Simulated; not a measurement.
**Geometry relaxation, with input and output: Cu (part 1 of 2)**

The run: geometry relaxation of Cu (Fm-3m, 1 atom in the cell). Method and program: DFT r2SCAN, scalar-relativistic, plane waves, PAW, no spin polarisation.

The structure was made by swapping elements on the sites of another compound; it need not be a known phase. It belongs to a series of runs on one base structure; here: Li -> Cu on all its sites, cell and atoms relaxed. Figures and captions count atoms from 1; the log counts them from 0 in places.

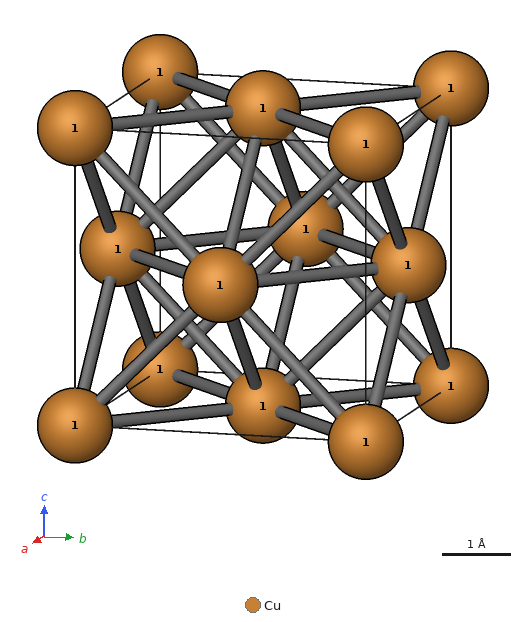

**Figure 1.** The input geometry (ball-and-stick view of the cell 4 times as large as that of the calculation, set on its symmetry axes, seen slightly off an axis; atoms are numbered from 1 in the order of the input). An atom can appear more than once, as a periodic image. Near neighbours in the periodic cell (some may lie outside the picture): Cu has 12 Cu at 3.16 Å.

### Input file
```yaml
crystal:
  lattice:
    - [0.0, 2.2338512244, 2.2338512244]
    - [2.2338512244, 0.0, 2.2338512244]
    - [2.2338512244, 2.2338512244, 0.0]
  atoms:
    - { symbol: Cu, position: [0.0, 0.0, 0.0] }
basis:
  ecutwfc: 500
kpoints:
  mp_grid: { grid: [8, 8, 8] }
hamiltonian:
  xc: r2scan
scf:
  occupations: { method: gaussian, width: 0.1 }
output:
  forces: true
  stress: true
  eigenvalues: true
relax:
  adjacent_minimum: "off"
  f_tol: 0.05
  max_steps: 60
  cell: { stress_tol: 0.5 }
```

Machine: 1 thread of Arm Neoverse V2, 24 GiB of memory available, shared host.

Launched with:
```bash
dft run input.yaml --threads 1 --pin off --max-ram 2560MiB --backend cpu --events-out ev --progress --plain --runs-dir out
```

### The program's output
```
Engine: dft, aarch64-unknown-linux-gnu
Pseudopotentials: kind: paw
Pseudopotential: Cu, paw, valence charge 19, recommended cutoff 500 eV (meta_gga), Cu.paw
Functional definition: r2SCAN
  parameter k0 = 0.174
  parameter k1 = 0.065
  parameter a1 = 4.9479
  exchange = r2scan_x(k0 = k0, k1 = k1, a1 = a1)
  correlation = r2scan_c
Crystal: 1 atoms, lattice volume = 22.294 Å³
Basis set: ecut = 500 eV, 537 PW (Γ), exchange–correlation on 96×96×96 points (64 copies of the dense FFT grid, shifted against one another)
Bands: 14, of which v1, the nominal top of the filled ones, is band 10 counted from 1 (9 counted from 0)
Symmetry: 48 space group operations
Space group: Fm-3m (ITA 225), of the structure as read, at distance tolerance 2.8e-5 Å
k-points: 29 of 512
Non-local potential: Cu, projectors of the file, l = 0: 3, l = 1: 2, l = 2: 3, l = 3: 1
PAW form: soft (Blöchl's): semilocal exchange-correlation on the pseudo side does not see the compensation charge
PAW frozen core: Cu, regenerated for the run's functional (the file was generated under x = pbe(κ = 0.804, μ = 0.2195149727645171), c = pbe(β = 0.06672455060314922))
PAW one-centre angular grid: Cu, 590 points (default); XC on 160 Gauss nodes
Initial density: superposition of atomic densities (neutral atoms: chi_scale 0, normalization atom), corrected by the library's trained network
Initial wavefunctions: pseudopotential atomic-orbital guess
Functional: x = r2scan, c = r2scan; τ floored in thin density (d = 2e-4 eV/Å³)
SCF iter   1: F=—  HF=-6629.933437 eV  |F-HF|=—  |Δ(HF+E_count)|=         —  Δρ=3.97e-2  dr2=2.17e-1  dr2_τ=1.25e-3  ethr=1.77e-3  ⟨swp⟩=5.5  Hψ=1975  notcnv=0
preconditioner: auto → none  [insulator: Δε(μ)=0.394 eV  Ē_g=11.863 eV  σ=0.100 eV  W_gap=0.91  n_scr=8 (ndim 8)  ℏωp=26.1 eV  f_vac=0.000  D(μ)=0.33/eV (n_scr^D=0)  ε∞_Penn≈5.8]
SCF iter   2: F=—  HF=-6630.012299 eV  |F-HF|=—  |Δ(HF+E_count)|=   7.89e-2  Δρ=6.27e-2  dr2=5.34e-1  dr2_τ=2.03e-3  ethr=1.14e-3  ⟨swp⟩=2.1  Hψ=922  notcnv=0  defer=12  recentre
SCF iter   3: F=—  HF=-6629.901867 eV  |F-HF|=—  |Δ(HF+E_count)|=   1.10e-1  Δρ=6.18e-3  dr2=5.46e-3  dr2_τ=5.60e-5  ethr=1.14e-3  ⟨swp⟩=2.0  Hψ=762  notcnv=0  defer=12
SCF iter   4: F=—  HF=-6629.901586 eV  |F-HF|=—  |Δ(HF+E_count)|=   2.81e-4  Δρ=2.28e-4  dr2=1.09e-5  dr2_τ=9.62e-7  ethr=2.87e-5  ⟨swp⟩=1.4  Hψ=558  notcnv=0  defer=12
SCF iter   5: F=—  HF=-6629.901589 eV  |F-HF|=—  |Δ(HF+E_count)|=   2.84e-6  Δρ=2.24e-4  dr2=4.31e-6  dr2_τ=8.92e-8  ethr=5.71e-8  ⟨swp⟩=2.0  Hψ=557  notcnv=0  defer=12
SCF iter   6: F=—  HF=-6629.901590 eV  |F-HF|=—  |Δ(HF+E_count)|=   1.16e-6  Δρ=3.68e-5  dr2=2.80e-7  dr2_τ=7.99e-10  ethr=2.27e-8  ⟨swp⟩=2.0  Hψ=555  notcnv=0  defer=12
SCF iter   7: F=-6629.901590 eV  HF=-6629.901590 eV  |F-HF|=4.17e-8  |Δ(HF+E_count)|=   5.13e-8  Δρ=1.89e-5  dr2=6.12e-8  dr2_τ=3.07e-10  ethr=5.26e-10  ⟨swp⟩=5.7  Hψ=1665  notcnv=0
SCF 1 converged in 7 iterations: F = -6629.901590 eV  dr2 = 6.12e-8
  greatest PAW one-centre occupation: 1.000 electrons in one spin orbital (limit 2), on the Cu atom at site 0 (counted from 0), in its partial waves of l = 0
relax step   1: F+E_penalty+E_count = -6629.90158974 eV  Δ(F+E_penalty+E_count) = +0.000e0 eV  max|allowed force component| = 0.000e0 eV/Å  Δτ_max = 0.0000 Å  P = -19.351 GPa  Ω = 22.294 Å³  (7 SCF iters, dr2 threshold 1.00e-7 eV, accepted)
Crystal: 1 atoms, lattice volume = 19.190 Å³
Basis set: ecut = 500 eV, 531 PW (Γ), exchange–correlation on 96×96×96 points (64 copies of the dense FFT grid, shifted against one another)
Initial density: handed on by an earlier stage of this run
Initial wavefunctions: those handed on with the density
iter 1 solved again at ethr=1.31e-3 eV; its pass at ethr=3.10e-3 eV (dr2=2.49e-1 eV) is discarded
SCF iter   1: F=—  HF=-6629.890820 eV  |F-HF|=—  |Δ(HF+E_count)|=         —  Δρ=4.48e-2  dr2=2.49e-1  dr2_τ=1.99e-1  ethr=1.31e-3  ⟨swp⟩=1.0  Hψ=2662  notcnv=0
preconditioner: auto → none  [insulator: Δε(μ)=0.112 eV  Ē_g=12.664 eV  σ=0.100 eV  W_gap=0.51  n_scr=8 (ndim 8)  ℏωp=28.1 eV  f_vac=0.000  D(μ)=0.57/eV (n_scr^D=0)  ε∞_Penn≈5.9]
SCF iter   2: F=—  HF=-6630.443427 eV  |F-HF|=—  |Δ(HF+E_count)|=   5.53e-1  Δρ=7.12e-2  dr2=5.60e-1  dr2_τ=1.87e-3  ethr=1.31e-3  ⟨swp⟩=3.3  Hψ=817  notcnv=0  recentre
SCF iter   3: F=—  HF=-6630.303823 eV  |F-HF|=—  |Δ(HF+E_count)|=   1.40e-1  Δρ=3.62e-3  dr2=9.60e-4  dr2_τ=2.38e-5  ethr=1.31e-3  ⟨swp⟩=2.2  Hψ=889  notcnv=0  defer=11
SCF iter   4: F=—  HF=-6630.303810 eV  |F-HF|=—  |Δ(HF+E_count)|=   1.26e-5  Δρ=1.96e-3  dr2=6.48e-4  dr2_τ=3.38e-6  ethr=5.05e-6  ⟨swp⟩=2.0  Hψ=714  notcnv=0  defer=12
SCF iter   5: F=—  HF=-6630.303840 eV  |F-HF|=—  |Δ(HF+E_count)|=   2.94e-5  Δρ=8.67e-4  dr2=7.78e-5  dr2_τ=7.15e-7  ethr=3.41e-6  ⟨swp⟩=2.0  Hψ=539  notcnv=0  defer=12
SCF iter   6: F=—  HF=-6630.303844 eV  |F-HF|=—  |Δ(HF+E_count)|=   3.89e-6  Δρ=7.30e-4  dr2=5.89e-5  dr2_τ=5.52e-7  ethr=4.10e-7  ⟨swp⟩=1.0  Hψ=394  notcnv=0  defer=12
SCF iter   7: F=—  HF=-6630.303841 eV  |F-HF|=—  |Δ(HF+E_count)|=   3.02e-6  Δρ=4.56e-4  dr2=2.41e-5  dr2_τ=1.65e-7  ethr=3.10e-7  ⟨swp⟩=1.0  Hψ=394  notcnv=0  defer=12
SCF iter   8: F=—  HF=-6630.303838 eV  |F-HF|=—  |Δ(HF+E_count)|=   3.04e-6  Δρ=1.02e-4  dr2=1.23e-6  dr2_τ=9.72e-9  ethr=1.27e-7  ⟨swp⟩=1.7  Hψ=487  notcnv=0  defer=12
SCF iter   9: F=-6630.303837 eV  HF=-6630.303838 eV  |F-HF|=2.36e-8  |Δ(HF+E_count)|=   1.59e-7  Δρ=1.61e-5  dr2=3.08e-8  dr2_τ=1.95e-10  ethr=5.26e-10  ⟨swp⟩=4.0  Hψ=1593  notcnv=0
SCF 2 converged in 9 iterations: F = -6630.303837 eV  dr2 = 3.08e-8
relax step   2: F+E_penalty+E_count = -6630.30383749 eV  Δ(F+E_penalty+E_count) = -4.022e-1 eV  max|allowed force component| = 0.000e0 eV/Å  Δτ_max = 0.0000 Å  P = -21.893 GPa  Ω = 19.190 Å³  energy of the carried Pulay correction = +1.671e-3 eV  (9 SCF iters, dr2 threshold 1.00e-7 eV, accepted)
Crystal: 1 atoms, lattice volume = 16.388 Å³
Basis set: ecut = 500 eV, 411 PW (Γ), exchange–correlation on 96×96×96 points (64 copies of the dense FFT grid, shifted against one another)
iter 1 solved again at ethr=1.65e-3 eV; its pass at ethr=3.10e-3 eV (dr2=3.14e-1 eV) is discarded
SCF iter   1: F=—  HF=-6630.293830 eV  |F-HF|=—  |Δ(HF+E_count)|=         —  Δρ=5.49e-2  dr2=3.15e-1  dr2_τ=2.25e-1  ethr=1.65e-3  ⟨swp⟩=1.0  Hψ=2695  notcnv=0
preconditioner: auto → none  [insulator: Δε(μ)=0.279 eV  Ē_g=14.076 eV  σ=0.100 eV  W_gap=0.85  n_scr=8 (ndim 8)  ℏωp=30.4 eV  f_vac=0.000  D(μ)=0.62/eV (n_scr^D=0)  ε∞_Penn≈5.7]
SCF iter   2: F=—  HF=-6630.861510 eV  |F-HF|=—  |Δ(HF+E_count)|=   5.68e-1  Δρ=8.24e-2  dr2=6.26e-1  dr2_τ=2.47e-3  ethr=1.65e-3  ⟨swp⟩=3.0  Hψ=796  notcnv=0  recentre
SCF iter   3: F=—  HF=-6630.699248 eV  |F-HF|=—  |Δ(HF+E_count)|=   1.62e-1  Δρ=2.72e-3  dr2=3.69e-4  dr2_τ=1.64e-5  ethr=1.65e-3  ⟨swp⟩=2.8  Hψ=896  notcnv=0  defer=11
SCF iter   4: F=—  HF=-6630.699572 eV  |F-HF|=—  |Δ(HF+E_count)|=   3.24e-4  Δρ=3.15e-3  dr2=1.30e-3  dr2_τ=5.23e-6  ethr=1.94e-6  ⟨swp⟩=2.0  Hψ=766  notcnv=0  defer=11
SCF iter   5: F=—  HF=-6630.699545 eV  |F-HF|=—  |Δ(HF+E_count)|=   2.64e-5  Δρ=1.71e-3  dr2=2.64e-4  dr2_τ=9.43e-7  ethr=1.94e-6  ⟨swp⟩=2.0  Hψ=557  notcnv=0  defer=11
SCF iter   6: F=—  HF=-6630.699534 eV  |F-HF|=—  |Δ(HF+E_count)|=   1.15e-5  Δρ=1.26e-3  dr2=1.47e-4  dr2_τ=1.36e-6  ethr=1.39e-6  ⟨swp⟩=1.0  Hψ=395  notcnv=0  defer=11
SCF iter   7: F=—  HF=-6630.699523 eV  |F-HF|=—  |Δ(HF+E_count)|=   1.03e-5  Δρ=5.83e-4  dr2=3.26e-5  dr2_τ=2.79e-7  ethr=7.73e-7  ⟨swp⟩=1.0  Hψ=395  notcnv=0  defer=11
SCF iter   8: F=—  HF=-6630.699503 eV  |F-HF|=—  |Δ(HF+E_count)|=   2.02e-5  Δρ=1.26e-4  dr2=1.53e-6  dr2_τ=1.47e-8  ethr=1.71e-7  ⟨swp⟩=1.5  Hψ=469  notcnv=0  defer=11
SCF iter   9: F=-6630.699503 eV  HF=-6630.699503 eV  |F-HF|=2.18e-8  |Δ(HF+E_count)|=   1.33e-7  Δρ=1.87e-5  dr2=3.40e-8  dr2_τ=3.89e-10  ethr=5.26e-10  ⟨swp⟩=4.3  Hψ=1580  notcnv=0
SCF 3 converged in 9 iterations: F = -6630.699503 eV  dr2 = 3.40e-8
relax step   3: F+E_penalty+E_count = -6630.69950314 eV  Δ(F+E_penalty+E_count) = -3.957e-1 eV  max|allowed force component| = 0.000e0 eV/Å  Δτ_max = 0.0000 Å  P = -22.823 GPa  Ω = 16.388 Å³  energy of the carried Pulay correction = +3.411e-3 eV  (9 SCF iters, dr2 threshold 1.00e-7 eV, accepted)
Crystal: 1 atoms, lattice volume = 13.873 Å³
Basis set: ecut = 500 eV, 339 PW (Γ), exchange–correlation on 96×96×96 points (64 copies of the dense FFT grid, shifted against one another)
iter 1 solved again at ethr=1.72e-3 eV; its pass at ethr=3.10e-3 eV (dr2=3.27e-1 eV) is discarded
SCF iter   1: F=—  HF=-6630.634292 eV  |F-HF|=—  |Δ(HF+E_count)|=         —  Δρ=6.17e-2  dr2=3.29e-1  dr2_τ=2.60e-1  ethr=1.72e-3  ⟨swp⟩=1.0  Hψ=2720  notcnv=0
preconditioner: auto → none  [insulator: Δε(μ)=0.249 eV  Ē_g=15.762 eV  σ=0.100 eV  W_gap=0.84  n_scr=8 (ndim 8)  ℏωp=33.1 eV  f_vac=0.000  D(μ)=0.65/eV (n_scr^D=8)  ε∞_Penn≈5.4]
SCF iter   2: F=—  HF=-6631.179513 eV  |F-HF|=—  |Δ(HF+E_count)|=   5.45e-1  Δρ=8.40e-2  dr2=5.30e-1  dr2_τ=2.69e-3  ethr=1.72e-3  ⟨swp⟩=2.7  Hψ=783  notcnv=0
SCF iter   3: F=—  HF=-6631.047165 eV  |F-HF|=—  |Δ(HF+E_count)|=   1.32e-1  Δρ=2.30e-2  dr2=3.58e-2  dr2_τ=4.90e-4  ethr=1.72e-3  ⟨swp⟩=2.1  Hψ=776  notcnv=0  defer=11
SCF iter   4: F=—  HF=-6631.037768 eV  |F-HF|=—  |Δ(HF+E_count)|=   9.40e-3  Δρ=1.04e-3  dr2=1.40e-4  dr2_τ=4.43e-6  ethr=1.88e-4  ⟨swp⟩=2.0  Hψ=694  notcnv=0  defer=11
SCF iter   5: F=—  HF=-6631.037857 eV  |F-HF|=—  |Δ(HF+E_count)|=   8.96e-5  Δρ=1.35e-3  dr2=1.19e-4  dr2_τ=3.98e-7  ethr=7.35e-7  ⟨swp⟩=2.0  Hψ=697  notcnv=0  defer=11
SCF iter   6: F=—  HF=-6631.037865 eV  |F-HF|=—  |Δ(HF+E_count)|=   8.04e-6  Δρ=7.92e-4  dr2=4.33e-5  dr2_τ=5.88e-7  ethr=6.28e-7  ⟨swp⟩=1.0  Hψ=395  notcnv=0  defer=11
SCF iter   7: F=—  HF=-6631.037855 eV  |F-HF|=—  |Δ(HF+E_count)|=   1.03e-5  Δρ=3.22e-4  dr2=7.63e-6  dr2_τ=7.60e-8  ethr=2.28e-7  ⟨swp⟩=1.8  Hψ=518  notcnv=0  defer=11
SCF iter   8: F=—  HF=-6631.037855 eV  |F-HF|=—  |Δ(HF+E_count)|=   3.84e-7  Δρ=5.28e-5  dr2=2.08e-7  dr2_τ=2.30e-9  ethr=4.01e-8  ⟨swp⟩=2.2  Hψ=550  notcnv=0  defer=11
SCF iter   9: F=-6631.037855 eV  HF=-6631.037855 eV  |F-HF|=1.24e-10  |Δ(HF+E_count)|=   1.79e-8  Δρ=1.14e-6  dr2=8.72e-11  dr2_τ=1.48e-11  ethr=5.26e-10  ⟨swp⟩=6.0  Hψ=1738  notcnv=0
SCF 4 converged in 9 iterations: F = -6631.037855 eV  dr2 = 8.72e-11
relax step   4: F+E_penalty+E_count = -6631.03785466 eV  Δ(F+E_penalty+E_count) = -3.384e-1 eV  max|allowed force component| = 0.000e0 eV/Å  Δτ_max = 0.0000 Å  P = -18.558 GPa  Ω = 13.873 Å³  energy of the carried Pulay correction = +5.203e-3 eV  (9 SCF iters, dr2 threshold 1.00e-7 eV, accepted)
Crystal: 1 atoms, lattice volume = 11.576 Å³
Basis set: ecut = 500 eV, 283 PW (Γ), exchange–correlation on 96×96×96 points (64 copies of the dense FFT grid, shifted against one another)
iter 1 solved again at ethr=1.75e-3 eV; its pass at ethr=3.10e-3 eV (dr2=3.32e-1 eV) is discarded
```

Time and hardware: the r2SCAN cell relaxation behind this took 9.7 s on one thread of Arm Neoverse V2. The machine was shared, and the program was a development build.
